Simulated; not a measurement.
# MgTi: energies, forces and stress near the listed structure

A set of self-consistent runs on MgTi under moves of single atoms, random distortions, further strains and shifts, distortions that keep the symmetry, other functionals, to map its energy surface near the listed cell.

Computed with an electronic-structure code (DFT PBE, scalar-relativistic, plane waves, PAW, unless a step's input says otherwise).

### 1 Starting point

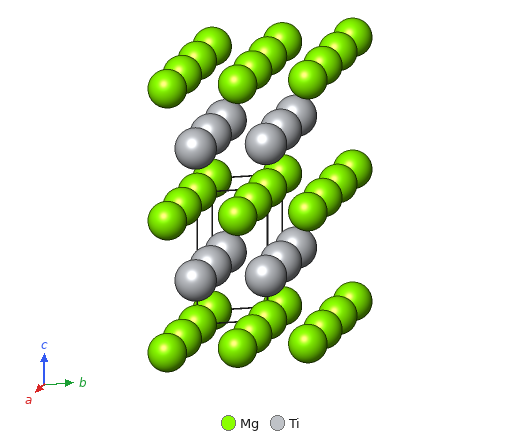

Start, viewed slightly off an axis; magnesium green, titanium light grey. 3×2×2 cells are drawn. Atoms on the faces are drawn again on the opposite ones.

Structure file:

```
CELL_PARAMETERS angstrom
2.89434 0.00000 0.00000
-1.44717 2.50657 0.00000
0.00000 0.00000 5.25892
ATOMIC_POSITIONS crystal
Mg 0.00000 0.00000 0.00000
Ti 0.66667 0.33333 0.50000
```

The structure comes from the Materials Project (structure only).

### 2 A change within the space group

Against the listed cell: strain xx, yy, zz, yz, xz, xy = -2.2, -2.2, -0.7, +0.0, +0.0, +0.0 %.

input.yaml

```yaml
crystal:
  lattice:
    - [2.8302623697, 0.0, 0.0]
    - [-1.4151311848, 2.4510791115, 0.0]
    - [0.0, 0.0, 5.2213723041]
  atoms:
    - { symbol: Mg, position: [0.0, 0.0, 0.0] }
    - { symbol: Ti, position: [0.66666667, 0.33333333, 0.5] }
basis:
  ecutwfc: 420
kpoints:
  mp_grid: { grid: [18, 18, 8] }
hamiltonian:
  xc: pbe
scf:
  occupations: { method: gaussian, width: 0.1 }
output:
  forces: true
  stress: true
  eigenvalues: true
```

The run is started by

```
$ dft run input.yaml --threads 1 --pin off --max-ram 1331MiB --backend cpu --events-out ev --progress --plain --runs-dir out
```

Output, cut to the lines that bear on the results:

```text
Warning: RAYON_NUM_THREADS=1 ignored (pool sized by the plan → 1); use --threads N
[...]
Pseudopotentials: kind: paw
Pseudopotential: Mg, paw, valence charge 10, recommended cutoff 420 eV (normal), Mg.paw
Pseudopotential: Ti, paw, valence charge 12, recommended cutoff 420 eV (normal), Ti.paw
Functional definition: PBE
[...]
Crystal: 2 atoms, lattice volume = 36.222 Å³
Basis set: ecut = 420 eV, 701 PW (Γ), exchange–correlation on 40×40×72 points (8 copies of the dense FFT grid, shifted against one another)
Bands: 15, of which v1, the nominal top of the filled ones, is band 11 counted from 1 (10 counted from 0)
Symmetry: 12 space group operations
Space group: P-6m2 (ITA 187), of the structure as read, at distance tolerance 3.3e-5 Å
k-points: 185 of 2592 (time reversal used)
[...]
SCF iter   1: F=—  HF=-4423.019264 eV  |F-HF|=—  |Δ(HF+E_count)|=         —  Δρ=4.56e-3  dr2=1.45e-2  ethr=1.77e-3  ⟨swp⟩=5.0  Hψ=12393  notcnv=0
[...]
SCF iter   7: F=-4423.016682 eV  HF=-4423.016682 eV  |F-HF|=3.22e-9  |Δ(HF+E_count)|=   2.96e-8  Δρ=4.33e-6  dr2=3.06e-9  ethr=4.55e-10  ⟨swp⟩=5.0  Hψ=9177  notcnv=0
[...]
SCF converged after 7 iterations
Free energy (F): -4423.016682 eV
[...]
E sigma→0 (E₀):  -4423.012100 eV
Entropy (-TS):   -0.009164 eV (-4.582 meV/atom)
Fermi energy:    10.027342 eV
[...]
--- Forces (eV/Å), atoms counted from 1 ---
  atom   1  Mg    -0.00000000     0.00000000     0.00000000
  atom   2  Ti     0.00000000    -0.00000000     0.00000000
[...]
--- Stress (GPa, compression-positive) ---
        5.689103      -0.000000       0.000000
       -0.000000       5.689103       0.000000
        0.000000       0.000000       1.791596
  P = ⅓ Tr σ = 4.3899 GPa (43.899 kbar)
--- Band table (eV; the first three rows and the last of 185) ---
  k-point 0: bands = ["-65.1535", "-46.5728", "-31.8824", "-31.8824", "-31.8598", "-22.9105", "-22.4450", "-22.4450", "3.0834", "7.5917", "8.5497", "11.2314", "11.2314", "12.8531", "12.8531"]
[...]
```

Wall time 14 s (1 thread of an x86-64 CPU, shared host); peak memory 0.42 GiB.

### 3 Random moves and strain, cell strained

The change: strain xx, yy, zz, yz, xz, xy = -3.1, -1.7, -0.5, -1.3, +0.9, -2.0 %; atoms moved by 0.10 Å root mean square, at most 0.10 Å.

input.yaml

```yaml
crystal:
  lattice:
    - [2.8032292049, -0.0578868625, 0.025904371]
    - [-1.4517460959, 2.4923298244, -0.0445350264]
    - [0.047067343, -0.0662624046, 5.232889341]
  atoms:
    - { symbol: Mg, position: [0.010287034, -0.0136720443, 0.0151761169] }
    - { symbol: Ti, position: [0.656379636, 0.3470053743, 0.4848238831] }
basis:
  ecutwfc: 420
kpoints:
  mp_grid: { grid: [16, 14, 8] }
hamiltonian:
  xc: pbe
scf:
  occupations: { method: gaussian, width: 0.1 }
output:
  forces: true
  stress: true
  eigenvalues: true
```

The run is started by

```
$ dft run input.yaml --threads 1 --pin off --max-ram 1331MiB --backend cpu --events-out ev --progress --plain --runs-dir out
```

Output, cut to the lines that bear on the results:

```text
Warning: RAYON_NUM_THREADS=1 ignored (pool sized by the plan → 1); use --threads N
[...]
[... 4 set-up lines as earlier in the session ...]
[...]
Crystal: 2 atoms, lattice volume = 36.112 Å³
Basis set: ecut = 420 eV, 697 PW (Γ), exchange–correlation on 40×40×72 points (8 copies of the dense FFT grid, shifted against one another)
Bands: 15, of which v1, the nominal top of the filled ones, is band 11 counted from 1 (10 counted from 0)
Symmetry: 1 space group operations
Space group: P1 (ITA 1), of the structure as read, at distance tolerance 3.3e-5 Å
k-points: 900 of 1792 (time reversal used)
[...]
SCF iter   1: F=—  HF=-4422.940255 eV  |F-HF|=—  |Δ(HF+E_count)|=         —  Δρ=4.72e-3  dr2=1.48e-2  ethr=1.77e-3  ⟨swp⟩=5.0  Hψ=60062  notcnv=0
[...]
SCF iter   8: F=-4422.937558 eV  HF=-4422.937558 eV  |F-HF|=3.76e-9  |Δ(HF+E_count)|=   5.62e-8  Δρ=4.64e-6  dr2=3.60e-9  ethr=4.55e-10  ⟨swp⟩=4.0  Hψ=45448  notcnv=0
[...]
SCF converged after 8 iterations
Free energy (F): -4422.937558 eV
[...]
E sigma→0 (E₀):  -4422.933718 eV
Entropy (-TS):   -0.007680 eV (-3.840 meV/atom)
Fermi energy:    10.073488 eV
[...]
--- Forces (eV/Å), atoms counted from 1 ---
  atom   1  Mg    -0.13489912    -0.00138800    -0.68947562
  atom   2  Ti     0.13490354     0.00139073     0.68948205
[...]
--- Stress (GPa, compression-positive) ---
        6.734860       2.520087       0.455926
        2.520087       6.561950       0.221724
        0.455926       0.221724       3.032455
  P = ⅓ Tr σ = 5.4431 GPa (54.431 kbar)
--- Band table (eV; the first three rows and the last of 900) ---
  k-point 0: bands = ["-65.1201", "-46.5272", "-31.8462", "-31.8459", "-31.8291", "-22.8640", "-22.4176", "-22.3679", "3.1068", "7.5974", "8.5928", "10.9760", "11.5550", "12.8472", "12.9353"]
[...]
```

Run time: 79 s. Hardware: 1 thread of an x86-64 CPU, shared host; peak memory 0.8 GiB.

### 4 A change within the space group

What differs from the listed cell: strain xx, yy, zz, yz, xz, xy = +6.2, +6.2, +0.2, +0.0, +0.0, +0.0 %.

input.yaml

```yaml
crystal:
  lattice:
    - [3.0724320591, 0.0, 0.0]
    - [-1.5362160295, 2.6608042145, 0.0]
    - [0.0, 0.0, 5.2669671491]
  atoms:
    - { symbol: Mg, position: [0.0, 0.0, 0.0] }
    - { symbol: Ti, position: [0.66666667, 0.33333333, 0.5] }
basis:
  ecutwfc: 420
kpoints:
  mp_grid: { grid: [18, 18, 8] }
hamiltonian:
  xc: pbe
scf:
  occupations: { method: gaussian, width: 0.1 }
output:
  forces: true
  stress: true
  eigenvalues: true
```

The run is started by

```
$ dft run input.yaml --threads 1 --pin off --max-ram 1331MiB --backend cpu --events-out ev --progress --plain --runs-dir out
```

Output, cut to the lines that bear on the results:

```text
Warning: RAYON_NUM_THREADS=1 ignored (pool sized by the plan → 1); use --threads N
[...]
[... 4 set-up lines as earlier in the session ...]
[...]
Crystal: 2 atoms, lattice volume = 43.058 Å³
Basis set: ecut = 420 eV, 845 PW (Γ), exchange–correlation on 48×48×72 points (8 copies of the dense FFT grid, shifted against one another)
Bands: 15, of which v1, the nominal top of the filled ones, is band 11 counted from 1 (10 counted from 0)
[... 1 set-up line as earlier in the session ...]
Space group: P-6m2 (ITA 187), of the structure as read, at distance tolerance 3.5e-5 Å
k-points: 185 of 2592 (time reversal used)
[...]
SCF iter   1: F=—  HF=-4422.931574 eV  |F-HF|=—  |Δ(HF+E_count)|=         —  Δρ=2.90e-3  dr2=4.90e-3  ethr=1.77e-3  ⟨swp⟩=4.9  Hψ=12375  notcnv=0
[...]
SCF iter   6: F=-4422.930354 eV  HF=-4422.930354 eV  |F-HF|=1.50e-8  |Δ(HF+E_count)|=   7.75e-9  Δρ=8.96e-6  dr2=3.43e-8  ethr=4.55e-10  ⟨swp⟩=5.2  Hψ=11261  notcnv=0
[...]
SCF converged after 6 iterations
Free energy (F): -4422.930354 eV
[...]
E sigma→0 (E₀):  -4422.922374 eV
Entropy (-TS):   -0.015960 eV (-7.980 meV/atom)
Fermi energy:    7.999373 eV
[...]
--- Forces (eV/Å), atoms counted from 1 ---
  atom   1  Mg     0.00000000     0.00000000     0.00000000
  atom   2  Ti     0.00000000     0.00000000     0.00000000
[...]
--- Stress (GPa, compression-positive) ---
       -7.700667       0.000000       0.000000
        0.000000      -7.700667       0.000000
        0.000000       0.000000      -3.278085
  P = ⅓ Tr σ = -6.2265 GPa (-62.265 kbar)
--- Band table (eV; the first three rows and the last of 185) ---
  k-point 0: bands = ["-67.3209", "-48.9748", "-34.0737", "-34.0737", "-34.0381", "-25.2943", "-25.0151", "-25.0151", "1.7355", "6.0598", "7.0743", "8.9833", "8.9833", "10.0952", "10.0952"]
[...]
```

It took 15 s on 1 thread of an x86-64 CPU, shared host; peak memory 0.45 GiB.

### 5 Another functional, on a distorted cell: r2SCAN

Against the listed cell: strain xx, yy, zz, yz, xz, xy = +3.8, +3.8, +3.8, +0.0, +0.0, +0.0 %.

input.yaml

```yaml
crystal:
  lattice:
    - [3.0049938642, 0.0, 0.0]
    - [-1.5024969321, 2.6024010246, 0.0]
    - [0.0, 0.0, 5.4599695498]
  atoms:
    - { symbol: Mg, position: [0.0, 0.0, 0.0] }
    - { symbol: Ti, position: [0.66666667, 0.33333333, 0.5] }
basis:
  ecutwfc: 500
kpoints:
  mp_grid: { grid: [18, 18, 8] }
hamiltonian:
  xc: r2scan
scf:
  occupations: { method: gaussian, width: 0.1 }
output:
  forces: true
  stress: true
  eigenvalues: true
  populations: true
```

The run is started by

```
$ dft run input.yaml --threads 1 --pin off --max-ram 1331MiB --backend cpu --events-out ev --progress --plain --runs-dir out
```

Output, cut to the lines that bear on the results:

```text
Warning: RAYON_NUM_THREADS=1 ignored (pool sized by the plan → 1); use --threads N
[...]
[... 1 set-up line as earlier in the session ...]
Pseudopotential: Mg, paw, valence charge 10, recommended cutoff 500 eV (meta_gga), Mg.paw
Pseudopotential: Ti, paw, valence charge 12, recommended cutoff 500 eV (meta_gga), Ti.paw
Functional definition: r2SCAN
[...]
Crystal: 2 atoms, lattice volume = 42.698 Å³
Basis set: ecut = 500 eV, 1099 PW (Γ), exchange–correlation on 96×96×160 points (64 copies of the dense FFT grid, shifted against one another)
Bands: 15, of which v1, the nominal top of the filled ones, is band 11 counted from 1 (10 counted from 0)
[... 2 set-up lines as earlier in the session ...]
k-points: 185 of 2592 (time reversal used)
[...]
SCF converged after 7 iterations
Free energy (F): -4430.195191 eV
[...]
E sigma→0 (E₀):  -4430.189115 eV
Entropy (-TS):   -0.012152 eV (-6.076 meV/atom)
Fermi energy:    8.100287 eV
[...]
--- Forces (eV/Å), atoms counted from 1 ---
  atom   1  Mg     0.00000000    -0.00000000     0.00000000
  atom   2  Ti     0.00000000     0.00000000    -0.00000000
[...]
--- Stress (GPa, compression-positive) ---
       -6.336676       0.000000       0.000000
       -0.000000      -6.336676      -0.000000
        0.000000      -0.000000      -7.034758
  P = ⅓ Tr σ = -6.5694 GPa (-65.694 kbar)
--- Band table (eV; the first three rows and the last of 185) ---
  k-point 0: bands = ["-70.2344", "-51.2698", "-35.3281", "-35.3281", "-35.2937", "-26.5305", "-26.1910", "-26.1910", "1.3440", "5.7682", "6.5985", "9.2358", "9.2358", "10.5820", "10.5820"]
[...]
--- Löwdin populations: 2 sites ---
  site symbol       q [e]
     0     Mg      9.2027
     1     Ti     12.1493
  spilling = 0.029455 (of n_electrons = 22.000000)
```

It took 42 s on 1 thread of an x86-64 CPU, shared host; peak memory 0.57 GiB.

Per atom:

| atom | Löwdin electrons |
| --- | --- |
| Mg1 | 9.20 |
| Ti2 | 12.15 |

The Löwdin counts miss 0.65 of the 22 electrons, which the atomic orbitals do not span, so they are no charges.

### 6 A single atom displaced

The change: atom 2 (Ti) moved by 0.09 Å.

input.yaml

```yaml
crystal:
  lattice:
    - [2.8943431265, 0.0, 0.0]
    - [-1.4471715632, 2.5065746748, 0.0]
    - [0.0, 0.0, 5.258921]
  atoms:
    - { symbol: Mg, position: [0.0, 0.0, 0.0] }
    - { symbol: Ti, position: [0.6977618084, 0.33333333, 0.5] }
basis:
  ecutwfc: 420
kpoints:
  mp_grid: { grid: [15, 15, 8] }
hamiltonian:
  xc: pbe
scf:
  occupations: { method: gaussian, width: 0.1 }
output:
  forces: true
  stress: true
  eigenvalues: true
  populations: true
```

The run is started by

```
$ dft run input.yaml --threads 1 --pin off --max-ram 1331MiB --backend cpu --events-out ev --progress --plain --runs-dir out
```

Output, cut to the lines that bear on the results:

```text
Warning: RAYON_NUM_THREADS=1 ignored (pool sized by the plan → 1); use --threads N
[...]
[... 4 set-up lines as earlier in the session ...]
[...]
Crystal: 2 atoms, lattice volume = 38.153 Å³
Basis set: ecut = 420 eV, 737 PW (Γ), exchange–correlation on 40×40×72 points (8 copies of the dense FFT grid, shifted against one another)
Bands: 15, of which v1, the nominal top of the filled ones, is band 11 counted from 1 (10 counted from 0)
Symmetry: 2 space group operations
Space group: Pm (ITA 6), of the structure as read, at distance tolerance 3.4e-5 Å
k-points: 565 of 1800 (time reversal used)
[...]
SCF converged after 7 iterations
Free energy (F): -4423.046867 eV
[...]
E sigma→0 (E₀):  -4423.041381 eV
Entropy (-TS):   -0.010972 eV (-5.486 meV/atom)
Fermi energy:    9.384084 eV
[...]
--- Forces (eV/Å), atoms counted from 1 ---
  atom   1  Mg     0.07121428    -0.00816699     0.00000000
  atom   2  Ti    -0.07121552     0.00816832     0.00000000
[...]
--- Stress (GPa, compression-positive) ---
        0.765269      -0.744943       0.000000
       -0.744943       0.827075       0.000000
        0.000000       0.000000      -0.270154
  P = ⅓ Tr σ = 0.4407 GPa (4.407 kbar)
--- Band table (eV; the first three rows and the last of 565) ---
  k-point 0: bands = ["-65.8397", "-47.3171", "-32.5775", "-32.5769", "-32.5499", "-23.6514", "-23.2484", "-23.2479", "2.6464", "7.0682", "8.0380", "10.5297", "10.5338", "11.9907", "12.0068"]
[...]
--- Löwdin populations: 2 sites ---
  site symbol       q [e]
     0     Mg      9.1915
     1     Ti     12.2414
  spilling = 0.025778 (of n_electrons = 22.000000)
```

It took 62 s on 1 thread of an x86-64 CPU, shared host; peak memory 0.63 GiB.

By site:

| atom | Löwdin electrons |
| --- | --- |
| Mg1 | 9.19 |
| Ti2 | 12.24 |

The Löwdin counts miss 0.57 of the 22 electrons, which the atomic orbitals do not span, so they are no charges.

### 7 A random distortion, cell strained

What differs from the listed cell: strain xx, yy, zz, yz, xz, xy = +3.3, +3.7, +6.5, +0.1, +0.2, -1.6 %; atoms moved by 0.06 Å root mean square, at most 0.06 Å.

input.yaml

```yaml
crystal:
  lattice:
    - [2.9910141869, -0.0474672273, 0.0069753669]
    - [-1.5366149181, 2.6235779321, -0.0001288734]
    - [0.0126739996, 0.0070469541, 5.6023285413]
  atoms:
    - { symbol: Mg, position: [-0.0217474374, -0.0028086137, 0.0017437037] }
    - { symbol: Ti, position: [0.6884141074, 0.3361419437, 0.4982562963] }
basis:
  ecutwfc: 420
kpoints:
  mp_grid: { grid: [14, 14, 8] }
hamiltonian:
  xc: pbe
scf:
  occupations: { method: gaussian, width: 0.1 }
output:
  forces: true
  stress: true
  eigenvalues: true
```

The run is started by

```
$ dft run input.yaml --threads 1 --pin off --max-ram 1331MiB --backend cpu --events-out ev --progress --plain --runs-dir out
```

Output, cut to the lines that bear on the results:

```text
Warning: RAYON_NUM_THREADS=1 ignored (pool sized by the plan → 1); use --threads N
[...]
[... 4 set-up lines as earlier in the session ...]
[...]
Crystal: 2 atoms, lattice volume = 43.553 Å³
Basis set: ecut = 420 eV, 845 PW (Γ), exchange–correlation on 40×48×80 points (8 copies of the dense FFT grid, shifted against one another)
Bands: 15, of which v1, the nominal top of the filled ones, is band 11 counted from 1 (10 counted from 0)
[... 1 set-up line as earlier in the session ...]
Space group: P1 (ITA 1), of the structure as read, at distance tolerance 3.5e-5 Å
k-points: 788 of 1568 (time reversal used)
[...]
SCF iter   1: F=—  HF=-4422.921570 eV  |F-HF|=—  |Δ(HF+E_count)|=         —  Δρ=3.73e-3  dr2=1.23e-2  ethr=1.77e-3  ⟨swp⟩=4.9  Hψ=52995  notcnv=0
[...]
SCF iter   7: F=-4422.919276 eV  HF=-4422.919276 eV  |F-HF|=5.15e-9  |Δ(HF+E_count)|=   2.11e-7  Δρ=4.35e-6  dr2=1.26e-8  ethr=4.55e-10  ⟨swp⟩=3.6  Hψ=46476  notcnv=0
[...]
SCF converged after 7 iterations
Free energy (F): -4422.919276 eV
[...]
E sigma→0 (E₀):  -4422.913674 eV
Entropy (-TS):   -0.011204 eV (-5.602 meV/atom)
Fermi energy:    7.932974 eV
[...]
--- Forces (eV/Å), atoms counted from 1 ---
  atom   1  Mg     0.02489364    -0.01002868    -0.03935037
  atom   2  Ti    -0.02489329     0.01002858     0.03933829
[...]
--- Stress (GPa, compression-positive) ---
       -5.535176       0.360231      -0.031717
        0.360231      -5.495941       0.004061
       -0.031716       0.004061      -8.650636
  P = ⅓ Tr σ = -6.5606 GPa (-65.606 kbar)
--- Band table (eV; the first three rows and the last of 788) ---
  k-point 0: bands = ["-67.5813", "-49.0253", "-34.3286", "-34.3281", "-34.2957", "-25.3550", "-25.0350", "-24.9995", "1.6332", "5.5933", "6.5326", "8.7658", "9.0975", "10.0914", "10.1418"]
[...]
```

It took 75 s on 1 thread of an x86-64 CPU, shared host; peak memory 0.82 GiB.

### 8 A change within the space group

The change: strain xx, yy, zz, yz, xz, xy = -2.8, -2.8, -1.3, +0.0, +0.0, +0.0 %.

input.yaml

```yaml
crystal:
  lattice:
    - [2.8133594058, 0.0, 0.0]
    - [-1.4066797029, 2.4364407154, 0.0]
    - [0.0, 0.0, 5.1906602054]
  atoms:
    - { symbol: Mg, position: [0.0, 0.0, 0.0] }
    - { symbol: Ti, position: [0.66666667, 0.33333333, 0.5] }
basis:
  ecutwfc: 420
kpoints:
  mp_grid: { grid: [18, 18, 8] }
hamiltonian:
  xc: pbe
scf:
  occupations: { method: gaussian, width: 0.1 }
output:
  forces: true
  stress: true
  eigenvalues: true
  populations: true
```

The run is started by

```
$ dft run input.yaml --threads 1 --pin off --max-ram 1331MiB --backend cpu --events-out ev --progress --plain --runs-dir out
```

Output, cut to the lines that bear on the results:

```text
Warning: RAYON_NUM_THREADS=1 ignored (pool sized by the plan → 1); use --threads N
[...]
[... 4 set-up lines as earlier in the session ...]
[...]
Crystal: 2 atoms, lattice volume = 35.580 Å³
Basis set: ecut = 420 eV, 701 PW (Γ), exchange–correlation on 40×40×72 points (8 copies of the dense FFT grid, shifted against one another)
Bands: 15, of which v1, the nominal top of the filled ones, is band 11 counted from 1 (10 counted from 0)
[... 2 set-up lines as earlier in the session ...]
k-points: 185 of 2592 (time reversal used)
[...]
SCF converged after 7 iterations
Free energy (F): -4422.996036 eV
[...]
E sigma→0 (E₀):  -4422.991629 eV
Entropy (-TS):   -0.008813 eV (-4.406 meV/atom)
Fermi energy:    10.252559 eV
[...]
--- Forces (eV/Å), atoms counted from 1 ---
  atom   1  Mg    -0.00000000     0.00000000     0.00000000
  atom   2  Ti     0.00000000    -0.00000000     0.00000000
[...]
--- Stress (GPa, compression-positive) ---
        7.283351       0.000000       0.000000
        0.000000       7.283351       0.000000
        0.000000       0.000000       3.166340
  P = ⅓ Tr σ = 5.9110 GPa (59.110 kbar)
--- Band table (eV; the first three rows and the last of 185) ---
  k-point 0: bands = ["-64.9057", "-46.3140", "-31.6317", "-31.6317", "-31.6112", "-22.6526", "-22.1689", "-22.1689", "3.2416", "7.7997", "8.7622", "11.4753", "11.4753", "13.1399", "13.1399"]
[...]
--- Löwdin populations: 2 sites ---
  site symbol       q [e]
     0     Mg      9.1753
     1     Ti     12.2765
  spilling = 0.024918 (of n_electrons = 22.000000)
```

Run time: 18 s. Hardware: 1 thread of an x86-64 CPU, shared host; peak memory 0.41 GiB.

Site by site:

| atom | Löwdin electrons |
| --- | --- |
| Mg1 | 9.18 |
| Ti2 | 12.28 |

The Löwdin counts miss 0.55 of the 22 electrons, which the atomic orbitals do not span, so they are no charges.

### 9 Summary of results

```
step                                             case  energy (meV/atom)  pressure (GPa)  largest force (eV/Å)  gap on the mesh (eV)
   2                  a change within the space group               +0.0             4.4                  0.00                  0.00
   3           random moves and strain, cell strained             +39.2*             5.4                  0.70                  0.00
   4                  a change within the space group              +44.9            -6.2                  0.00                  0.00
   5  another functional, on a distorted cell: r2SCAN                n/a            -6.6                  0.00                  0.00
   6                          a single atom displaced             -14.6*             0.4                  0.07                  0.00
   7               a random distortion, cell strained             +49.2*            -6.6                  0.05                  0.00
   8                  a change within the space group              +10.2             5.9                  0.00                  0.00
```

Energies are counted from step 2, with the smearing taken to zero; a star marks another k mesh, which can shift energies by itself, so starred rows don't rank against the others. Other atoms or functionals have another zero of energy (n/a). A gap of 0.00 means none on the mesh at this level.

**Reading.** Among the distorted cells of the listed formula and level the largest force, 0.70 eV/Å, comes in step 3, shared by 2 atoms. The pressure is 5.9 GPa in the smallest cell and -6.6 GPa in the largest; between them shape and moved atoms count too. The distorted cells of the listed formula and level show no gap on the mesh.
